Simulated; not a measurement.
# CaEu3 (P6_3/mmc): the equilibrium volume

Aim: the volume at which the pressure of CaEu3 (P6_3/mmc) vanishes.

Method: DFT PBEsol, scalar-relativistic, plane waves, PAW.

## 1. The structure to begin with

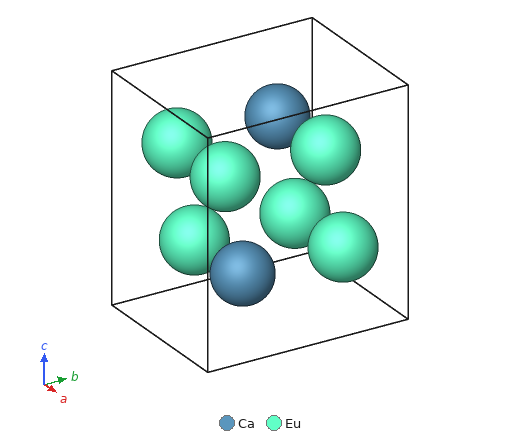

Start, viewed slightly off an axis; calcium blue, europium green.

As a file:

```
Ca Eu
1.0
     8.02489    0.00000    0.00000
    -4.01245    6.94976    0.00000
     0.00000    0.00000    6.39888
Ca Eu
2 6
Direct
  0.66667 0.33333 0.25000
  0.33333 0.66667 0.75000
  0.33203 0.16601 0.75000
  0.83399 0.16601 0.75000
  0.83399 0.66797 0.75000
  0.66797 0.83399 0.25000
  0.16601 0.83399 0.25000
  0.16601 0.33203 0.25000
```

Starting moments: Eu 7.00 μB.

## 2. At the starting volume (PBEsol, 3×3×4 mesh)

Contents of input.yaml:

```yaml
crystal:
  lattice:
    - [8.02489122, 0.0, 0.0]
    - [-4.01244561, 6.94975966, 0.0]
    - [0.0, 0.0, 6.39887521]
  atoms:
    - { symbol: Ca, position: [0.6666666667, 0.3333333333, 0.25] }
    - { symbol: Ca, position: [0.3333333333, 0.6666666667, 0.75] }
    - { symbol: Eu, position: [0.33202599, 0.166012995, 0.75], spin: 7.0 }
    - { symbol: Eu, position: [0.833987005, 0.166012995, 0.75], spin: 7.0 }
    - { symbol: Eu, position: [0.833987005, 0.66797401, 0.75], spin: 7.0 }
    - { symbol: Eu, position: [0.66797401, 0.833987005, 0.25], spin: 7.0 }
    - { symbol: Eu, position: [0.166012995, 0.833987005, 0.25], spin: 7.0 }
    - { symbol: Eu, position: [0.166012995, 0.33202599, 0.25], spin: 7.0 }
basis:
  ecutwfc: 420
kpoints:
  mp_grid: { grid: [3, 3, 4] }
hamiltonian:
  xc: pbesol
scf:
  occupations: { method: gaussian, width: 0.1 }
  lower_state_search: "off"
output:
  forces: true
  stress: true
  eigenvalues: true
  populations: true
magnetization:
  spin_polarized: true
```

Run with:

```bash
dft run input.yaml --threads 8 --pin off --max-ram 14336MiB --backend cpu --events-out ev --progress --plain --runs-dir out
```

The log of the run:

```text
Warning: RAYON_NUM_THREADS=8 ignored (pool sized by the plan → 8); use --threads N
Eu: projections on atomic orbitals take those of the free atom [Kr 4d10] 4f7 5s2 5p6 5d0 6s2, of charge +0.00 (hamiltonian.pseudopotentials.projection_atoms); the dataset's partial waves leave at most 1.0e-3 of an orbital's norm unspanned inside its sphere
Engine: dft, aarch64-unknown-linux-gnu
Pseudopotentials: kind: paw
Pseudopotential: Ca, paw, valence charge 10, recommended cutoff 420 eV (normal), Ca.paw
Pseudopotential: Eu, paw, valence charge 17, recommended cutoff 420 eV (normal), Eu.paw
Functional definition: PBEsol
  exchange = pbesol_x
  correlation = pbesol_c
Crystal: 8 atoms, lattice volume = 356.872 Å³
Basis set: ecut = 420 eV, 7035 PW (Γ), exchange–correlation on 108×108×90 points (8 copies of the dense FFT grid, shifted against one another)
Bands: 99, of which v1, the nominal top of the filled ones, is band 61 counted from 1 (60 counted from 0)
Symmetry: 24 space group operations
Space group: P63/mmc (ITA 194), of the structure as read, at distance tolerance 7.1e-5 Å
Magnetic group: BNS 194.263 (UNI 1493), of the structure as read, at distance tolerance 7.1e-5 Å
k-points: 9 of 36
Non-local potential: Ca, projectors of the file, l = 0: 3, l = 1: 2, l = 2: 2
Non-local potential: Eu, projectors of the file, l = 0: 3, l = 1: 2, l = 2: 2, l = 3: 3
PAW form: soft (Blöchl's): semilocal exchange-correlation on the pseudo side does not see the compensation charge
PAW frozen core: Ca, regenerated for the run's functional, and the local potential with it (the file was generated under x = pbe(κ = 0.804, μ = 0.2195149727645171), c = pbe(β = 0.06672455060314922))
PAW frozen core: Eu, regenerated for the run's functional, and the local potential with it (the file was generated under x = pbe(κ = 0.804, μ = 0.2195149727645171), c = pbe(β = 0.06672455060314922))
PAW one-centre angular grid: Ca, 110 points (default); XC on 64 Gauss nodes
PAW one-centre angular grid: Eu, 590 points (default); XC on 64 Gauss nodes
Initial density: superposition of atomic densities (chi_scale 0.1, normalization cell)
Starting moments: Σ|m| = 42 μB on 6 of 8 sites
Initial wavefunctions: pseudopotential atomic-orbital guess
Functional: x = pbesol(κ = 0.804, μ = 0.12345679012345678), c = pbesol(β = 0.046)
SCF iter   1: F=—  HF=-55563.400752 eV  |F-HF|=—  |Δ(HF+E_count)|=         —  Δρ=2.68e-1 (↑2.68e-1 ↓1.99e-1)  dr2=1.77e1  dr2_m=1.78e2  M=48.808 μB ∫|m|=48.808 μB  β_m=1.00  ethr=3.10e-3  ⟨swp⟩=8.1  Hψ=7856  notcnv=0
preconditioner: auto → Kerker (q_TF=auto, 2.281 Å⁻¹)  [metal: Δε(μ)=0.017 eV  Ē_g=3.067 eV  σ=0.100 eV  W_gap=0.09  n_scr=70 (ndim 8)  ℏωp=15.0 eV  f_vac=0.000  D(μ)=12.74/eV (n_scr^D=94)]
spin=Collinear: Kerker preconditioning applied to the charge; magnetization (m = ρ↑ − ρ↓) channel mixes plain (no charge-response kernel on spin).
SCF iter   2: F=—  HF=-55519.159226 eV  |F-HF|=—  |Δ(HF+E_count)|=    4.42e1  Δρ=4.19e-2 (↑4.19e-2 ↓1.92e-2)  dr2=2.65e0  dr2_m=2.86e0  M=47.453 μB ∫|m|=47.453 μB  β_m=1.00  ethr=3.10e-3  ⟨swp⟩=4.5  Hψ=4945  notcnv=0  defer=158
SCF iter   3: F=—  HF=-55540.713506 eV  |F-HF|=—  |Δ(HF+E_count)|=    2.16e1  Δρ=6.91e-3 (↑6.91e-3 ↓4.69e-3)  dr2=2.79e-1  dr2_m=5.13e-2  M=46.231 μB ∫|m|=46.231 μB  β_m=0.30  ethr=2.18e-3  ⟨swp⟩=6.6  Hψ=6264  notcnv=0  defer=158
SCF iter   4: F=—  HF=-55554.585801 eV  |F-HF|=—  |Δ(HF+E_count)|=    1.39e1  Δρ=5.87e-3 (↑4.21e-3 ↓5.87e-3)  dr2=1.29e-1  dr2_m=6.48e-2  M=45.974 μB ∫|m|=45.974 μB  β_m=0.30  ethr=2.28e-4  ⟨swp⟩=5.3  Hψ=4448  notcnv=0  defer=157
SCF iter   5: F=—  HF=-55565.985870 eV  |F-HF|=—  |Δ(HF+E_count)|=    1.14e1  Δρ=2.18e-2 (↑2.18e-2 ↓5.91e-3)  dr2=1.01e0  dr2_m=5.68e-1  M=45.535 μB ∫|m|=45.535 μB  β_m=0.30  ethr=1.05e-4  ⟨swp⟩=5.7  Hψ=5050  notcnv=0  defer=153
SCF iter   6: F=—  HF=-55570.463535 eV  |F-HF|=—  |Δ(HF+E_count)|=    4.48e0  Δρ=1.50e-2 (↑1.50e-2 ↓6.63e-3)  dr2=1.22e0  dr2_m=1.24e-1  M=45.863 μB ∫|m|=45.863 μB  β_m=1.00  ethr=1.05e-4  ⟨swp⟩=5.2  Hψ=4910  notcnv=0  defer=169
SCF iter   7: F=—  HF=-55572.276724 eV  |F-HF|=—  |Δ(HF+E_count)|=    1.81e0  Δρ=2.86e-3 (↑2.86e-3 ↓2.36e-3)  dr2=6.56e-2  dr2_m=5.18e-3  M=45.501 μB ∫|m|=45.501 μB  β_m=1.00  ethr=1.05e-4  ⟨swp⟩=5.6  Hψ=4875  notcnv=0  defer=167
SCF iter   8: F=—  HF=-55573.104854 eV  |F-HF|=—  |Δ(HF+E_count)|=   8.28e-1  Δρ=5.91e-3 (↑5.91e-3 ↓1.40e-3)  dr2=1.53e-1  dr2_m=2.01e-2  M=45.523 μB ∫|m|=45.523 μB  β_m=1.00  ethr=5.37e-5  ⟨swp⟩=2.9  Hψ=3021  notcnv=0  defer=165
SCF iter   9: F=—  HF=-55573.407001 eV  |F-HF|=—  |Δ(HF+E_count)|=   3.02e-1  Δρ=5.38e-3 (↑5.38e-3 ↓6.12e-4)  dr2=8.12e-2  dr2_m=2.82e-2  M=45.390 μB ∫|m|=45.390 μB  β_m=0.30  ethr=5.37e-5  ⟨swp⟩=4.8  Hψ=3840  notcnv=0  defer=181
SCF iter  10: F=—  HF=-55573.518933 eV  |F-HF|=—  |Δ(HF+E_count)|=   1.12e-1  Δρ=1.12e-3 (↑1.12e-3 ↓3.84e-4)  dr2=2.86e-3  dr2_m=1.64e-3  M=45.456 μB ∫|m|=45.456 μB  β_m=1.00  ethr=5.37e-5  ⟨swp⟩=2.9  Hψ=2790  notcnv=0  defer=163
SCF iter  11: F=—  HF=-55573.587375 eV  |F-HF|=—  |Δ(HF+E_count)|=   6.84e-2  Δρ=5.77e-4 (↑5.77e-4 ↓3.49e-4)  dr2=2.99e-3  dr2_m=8.69e-5  M=45.490 μB ∫|m|=45.490 μB  β_m=1.00  ethr=2.35e-6  ⟨swp⟩=2.2  Hψ=2647  notcnv=0  defer=163
SCF iter  12: F=—  HF=-55573.617250 eV  |F-HF|=—  |Δ(HF+E_count)|=   2.99e-2  Δρ=1.04e-3 (↑1.04e-3 ↓4.06e-4)  dr2=7.17e-3  dr2_m=3.42e-4  M=45.491 μB ∫|m|=45.491 μB  β_m=0.30  ethr=2.35e-6  ⟨swp⟩=2.0  Hψ=2409  notcnv=0  defer=163
SCF iter  13: F=—  HF=-55573.630580 eV  |F-HF|=—  |Δ(HF+E_count)|=   1.33e-2  Δρ=3.34e-4 (↑2.90e-4 ↓3.34e-4)  dr2=1.26e-3  dr2_m=1.90e-5  M=45.498 μB ∫|m|=45.498 μB  β_m=1.00  ethr=2.35e-6  ⟨swp⟩=1.7  Hψ=1971  notcnv=0  defer=163
SCF iter  14: F=—  HF=-55573.637431 eV  |F-HF|=—  |Δ(HF+E_count)|=   6.85e-3  Δρ=6.10e-4 (↑6.10e-4 ↓2.01e-4)  dr2=5.33e-4  dr2_m=5.35e-4  M=45.508 μB ∫|m|=45.508 μB  β_m=1.00  ethr=1.03e-6  ⟨swp⟩=2.1  Hψ=2333  notcnv=0  defer=163
SCF iter  15: F=—  HF=-55573.640565 eV  |F-HF|=—  |Δ(HF+E_count)|=   3.13e-3  Δρ=1.93e-4 (↑1.93e-4 ↓4.65e-5)  dr2=1.63e-4  dr2_m=2.16e-5  M=45.502 μB ∫|m|=45.502 μB  β_m=0.30  ethr=4.37e-7  ⟨swp⟩=1.5  Hψ=1903  notcnv=0  defer=163
Mixer restart at iter 15: flushing history
spin-set hold released at iteration 15 (settled: charge residual and site-moment steps within their bounds): the magnetisation degrees of freedom join the quasi-Newton model from the next iteration; the mixer history was flushed
SCF iter  16: F=—  HF=-55573.642753 eV  |F-HF|=—  |Δ(HF+E_count)|=   2.19e-3  Δρ=1.00e-4 (↑1.00e-4 ↓5.54e-5)  dr2=7.42e-6  dr2_m=1.96e-5  M=45.498 μB ∫|m|=45.498 μB  β_m=0.52  ethr=1.33e-7  ⟨swp⟩=2.1  Hψ=2539  notcnv=0  defer=163
SCF iter  17: F=—  HF=-55573.645305 eV  |F-HF|=—  |Δ(HF+E_count)|=   2.55e-3  Δρ=6.99e-4 (↑6.99e-4 ↓5.88e-5)  dr2=1.75e-3  dr2_m=3.53e-4  M=45.507 μB ∫|m|=45.507 μB  β_m=0.52  ethr=6.09e-9  ⟨swp⟩=4.1  Hψ=4455  notcnv=0  defer=163
SCF iter  18: F=—  HF=-55573.645180 eV  |F-HF|=—  |Δ(HF+E_count)|=   1.25e-4  Δρ=1.45e-4 (↑1.45e-4 ↓3.36e-5)  dr2=3.99e-5  dr2_m=2.57e-5  M=45.497 μB ∫|m|=45.497 μB  β_m=0.76  ethr=6.09e-9  ⟨swp⟩=3.8  Hψ=3947  notcnv=0  defer=163
SCF iter  19: F=—  HF=-55573.645190 eV  |F-HF|=—  |Δ(HF+E_count)|=   9.93e-6  Δρ=9.02e-5 (↑9.02e-5 ↓7.36e-6)  dr2=2.26e-5  dr2_m=7.64e-6  M=45.497 μB ∫|m|=45.497 μB  β_m=0.88  ethr=6.09e-9  ⟨swp⟩=1.5  Hψ=1779  notcnv=0  defer=163
SCF iter  20: F=—  HF=-55573.645187 eV  |F-HF|=—  |Δ(HF+E_count)|=   2.64e-6  Δρ=8.28e-7 (↑6.50e-7 ↓8.28e-7)  dr2=1.29e-8  dr2_m=6.26e-10  M=45.498 μB ∫|m|=45.498 μB  β_m=0.78  ethr=6.09e-9  ⟨swp⟩=2.5  Hψ=2441  notcnv=0  defer=163
SCF iter  21: F=-55573.645187 eV  HF=-55573.645187 eV  |F-HF|=9.79e-9  |Δ(HF+E_count)|=   1.85e-8  Δρ=1.86e-6 (↑1.86e-6 ↓7.11e-7)  dr2=1.79e-8  dr2_m=2.22e-9  M=45.498 μB ∫|m|=45.498 μB  ethr=1.06e-11  ⟨swp⟩=16.9  Hψ=12457  notcnv=0
SCF 1 converged in 21 iterations: F = -55573.645187 eV  dr2 = 1.79e-8
SCF converged after 21 iterations
Magnetization: 45.4985 μB (83.7492 up, 38.2508 down)
Absolute magnetization: 45.4985 μB (∫|ρ↑−ρ↓|, with the PAW one-centre terms)
Spin contamination: 0.0451 ħ² per cell (⟨S²⟩ above its minimum at these occupations)
Per-site moments (μB) at R_I (Å): [(0.18322526666762443, 1.631600589429297), (0.1832252666676284, 1.631600589429297), (7.159423067335064, 1.627204591567195), (7.159423067335071, 1.627204591567195), (7.159423067335064, 1.627204591567195), (7.159423067335061, 1.627204591567195), (7.159423067335063, 1.627204591567195), (7.159423067335062, 1.627204591567195)]
Free energy (F): -55573.645187 eV
Harris-Foulkes:  -55573.645187 eV  (|F-HF|=9.79e-9)
Internal energy: -55573.593585 eV  (E = F + TS)
E sigma→0 (E₀):  -55573.619386 eV
Entropy (-TS):   -0.051603 eV (-6.450 meV/atom)
Fermi energy:    7.362285 eV
--- Per-component energies (eV) ---
  E_band       = -747.938185
  E_kinetic    = 2646.890398
  E_local      = -15412.464436  (includes V_loc(G=0)·N_el)
  E_nonlocal   = 2994.539346
  E_hartree    = 6020.510845
  E_xc         = -1313.793066
  E_vxc        = -1536.871166  (∫ρ·V_xc dr)
  E_paw        = -39402.340936  (= ΣΔE_a)
  E_vpaw       = -1481.036441  (= ΣTr[D̂ρ^β])
  E_aug_tail   = -0.000012  (compensation charges beyond the density's cutoff)
  E_ewald      = -11110.694298
  E_core_change = 3.758575  (= ΣΔE_core)
  E_smearing   = -0.051603  (= −TS)
  E_closure    = 0.000000  (closes the sum)
  Σ components = -55573.645187   (vs F -55573.645187, Δ=0.00e0)
--- Forces (eV/Å), atoms counted from 1 ---
  atom   1  Ca     0.00000000     0.00000000     0.00000000
  atom   2  Ca     0.00000000    -0.00000000     0.00000000
  atom   3  Eu    -0.03173512    -0.01832228     0.00000000
  atom   4  Eu     0.03173512    -0.01832228     0.00000000
  atom   5  Eu     0.00000000     0.03664456     0.00000000
  atom   6  Eu     0.03173512     0.01832228     0.00000000
  atom   7  Eu    -0.03173512     0.01832228     0.00000000
  atom   8  Eu     0.00000000    -0.03664456     0.00000000
  max |Σ_I F_I| component: 2.78e-17 eV/Å
--- Stress (GPa, compression-positive) ---
       -1.912987       0.000000       0.000000
        0.000000      -1.912987       0.000000
        0.000000       0.000000      -1.371462
  P = ⅓ Tr σ = -1.7325 GPa (-17.325 kbar)
--- Band table (eV; the first three rows and the last of 18) ---
  k-point 0 ↑: bands = ["-34.3532", "-34.3525", "-34.2139", "-34.1987", "-34.1987", "-34.1958", "-34.1895", "-34.1895", "-15.4308", "-15.4292", "-15.4237", "-15.4237", "-15.4221", "-15.4221", "-13.1365", "-13.1211", "-13.0718", "-13.0284", "-13.0284", "-13.0253", "-13.0253", "-13.0131", "-13.0131", "-12.9458", "-12.8998", "-12.8998", "-12.8670", "-12.8670", "-12.8568", "-12.8566", "-12.8566", "-12.8514", "3.1322", "5.7680", "5.8540", "5.8540", "5.9136", "6.3944", "6.5799", "6.5799", "6.5874", "6.8784", "6.8800", "6.8804", "6.8804", "6.8914", "6.9023", "6.9023", "6.9039", "6.9039", "6.9106", "6.9115", "6.9134", "6.9134", "6.9181", "6.9181", "6.9235", "6.9321", "6.9321", "6.9368", "6.9368", "6.9398", "6.9451", "6.9518", "6.9518", "6.9616", "6.9616", "6.9795", "6.9795", "6.9852", "6.9852", "6.9875", "6.9886", "7.0050", "7.0080", "7.0080", "7.0134", "7.0134", "7.0149", "7.0168", "7.0168", "7.0249", "7.0329", "7.2179", "7.2179", "7.2311", "7.2311", "7.4689", "7.7695", "8.3958", "8.6855", "8.6855", "8.9037", "9.1223", "9.1223", "9.2337", "9.2337", "9.3428", "9.3428"]
  k-point 1 ↑: bands = ["-34.3530", "-34.3525", "-34.2113", "-34.1985", "-34.1974", "-34.1974", "-34.1909", "-34.1909", "-15.4304", "-15.4293", "-15.4237", "-15.4237", "-15.4225", "-15.4225", "-13.1326", "-13.1226", "-13.0761", "-13.0761", "-13.0424", "-13.0419", "-13.0419", "-12.9543", "-12.9543", "-12.9321", "-12.8948", "-12.8948", "-12.8913", "-12.8674", "-12.8674", "-12.8654", "-12.8543", "-12.8543", "3.4442", "5.3214", "5.7821", "5.9312", "5.9312", "6.2264", "6.4686", "6.4686", "6.7838", "6.8641", "6.8759", "6.8802", "6.8802", "6.8939", "6.8958", "6.8958", "6.9040", "6.9040", "6.9057", "6.9066", "6.9066", "6.9119", "6.9119", "6.9135", "6.9135", "6.9180", "6.9214", "6.9267", "6.9324", "6.9324", "6.9357", "6.9445", "6.9445", "6.9587", "6.9587", "6.9654", "6.9707", "6.9707", "6.9892", "6.9892", "7.0039", "7.0051", "7.0056", "7.0056", "7.0158", "7.0158", "7.0198", "7.0236", "7.0402", "7.0402", "7.1702", "7.3694", "7.3694", "7.3959", "7.3959", "7.5053", "7.9163", "8.4649", "8.6113", "8.6113", "8.8824", "8.8824", "9.1312", "9.1543", "9.2061", "9.2211", "9.2211"]
  k-point 2 ↑: bands = ["-34.3526", "-34.3526", "-34.2050", "-34.2050", "-34.1941", "-34.1941", "-34.1941", "-34.1941", "-15.4297", "-15.4297", "-15.4232", "-15.4232", "-15.4232", "-15.4232", "-13.1258", "-13.1258", "-13.0786", "-13.0786", "-13.0786", "-13.0786", "-12.9699", "-12.9699", "-12.9021", "-12.9021", "-12.9021", "-12.9021", "-12.8989", "-12.8989", "-12.8629", "-12.8629", "-12.8629", "-12.8629", "4.2869", "4.2869", "5.9024", "5.9024", "6.1766", "6.1766", "6.1766", "6.1766", "6.8560", "6.8560", "6.8772", "6.8772", "6.8817", "6.8817", "6.8817", "6.8817", "6.9038", "6.9038", "6.9038", "6.9038", "6.9065", "6.9065", "6.9065", "6.9065", "6.9163", "6.9163", "6.9281", "6.9281", "6.9367", "6.9367", "6.9367", "6.9367", "6.9378", "6.9378", "6.9617", "6.9617", "6.9617", "6.9617", "7.0015", "7.0015", "7.0015", "7.0015", "7.0059", "7.0059", "7.0175", "7.0175", "7.0217", "7.0217", "7.0217", "7.0217", "7.5393", "7.5393", "7.6194", "7.6194", "7.6194", "7.6194", "8.3152", "8.3152", "8.4930", "8.4930", "8.4930", "8.4930", "8.8127", "8.8127", "9.2335", "9.2335", "9.2335"]
  k-point 8 ↓: bands = ["-34.2916", "-34.2916", "-31.0678", "-31.0678", "-31.0670", "-31.0670", "-31.0601", "-31.0601", "-15.3669", "-15.3669", "-15.3571", "-15.3571", "-15.3571", "-15.3571", "-10.7162", "-10.7162", "-10.7036", "-10.7036", "-10.6935", "-10.6935", "-10.5914", "-10.5914", "-10.5689", "-10.5689", "-10.5200", "-10.5200", "-10.5165", "-10.5165", "-10.4702", "-10.4702", "-10.4632", "-10.4632", "6.0481", "6.0481", "6.0971", "6.0971", "6.3184", "6.3184", "7.8991", "7.8991", "7.9997", "7.9997", "8.4226", "8.4226", "8.6076", "8.6076", "8.7112", "8.7112", "8.7174", "8.7174", "9.2469", "9.2469", "9.3426", "9.3426", "9.3586", "9.3586", "10.3525", "10.3525", "10.4326", "10.4326", "10.4502", "10.4502", "10.6880", "10.6880", "11.2574", "11.2574", "11.3206", "11.3206", "11.4137", "11.4137", "11.4191", "11.4191", "11.4321", "11.4321", "11.5524", "11.5524", "11.5736", "11.5736", "11.6052", "11.6052", "11.6116", "11.6116", "11.6426", "11.6426", "11.6450", "11.6450", "11.6787", "11.6787", "11.6909", "11.6909", "11.6969", "11.6969", "11.6986", "11.6986", "11.7245", "11.7245", "11.7309", "11.7309", "11.7860"]
--- Löwdin populations: 8 sites ---
  site symbol       q [e]    m [muB]
     0     Ca      8.7737    -0.0054
     1     Ca      8.7737    -0.0054
     2     Eu     17.2797     7.5327
     3     Eu     17.2797     7.5327
     4     Eu     17.2797     7.5327
     5     Eu     17.2797     7.5327
     6     Eu     17.2797     7.5327
     7     Eu     17.2797     7.5327
  spilling = 0.006348 (of n_electrons = 122.000000)
```

Run time: 17 s. Hardware: 8 threads of Arm Neoverse V2, shared host; peak memory 1.8 GiB.

Result: volume 44.609 Å³/atom, pressure -1.73 GPa, metallic, spin moments in the atoms' spheres Ca 0.18; Eu 7.16 μB.

[end of part 1 of 3]
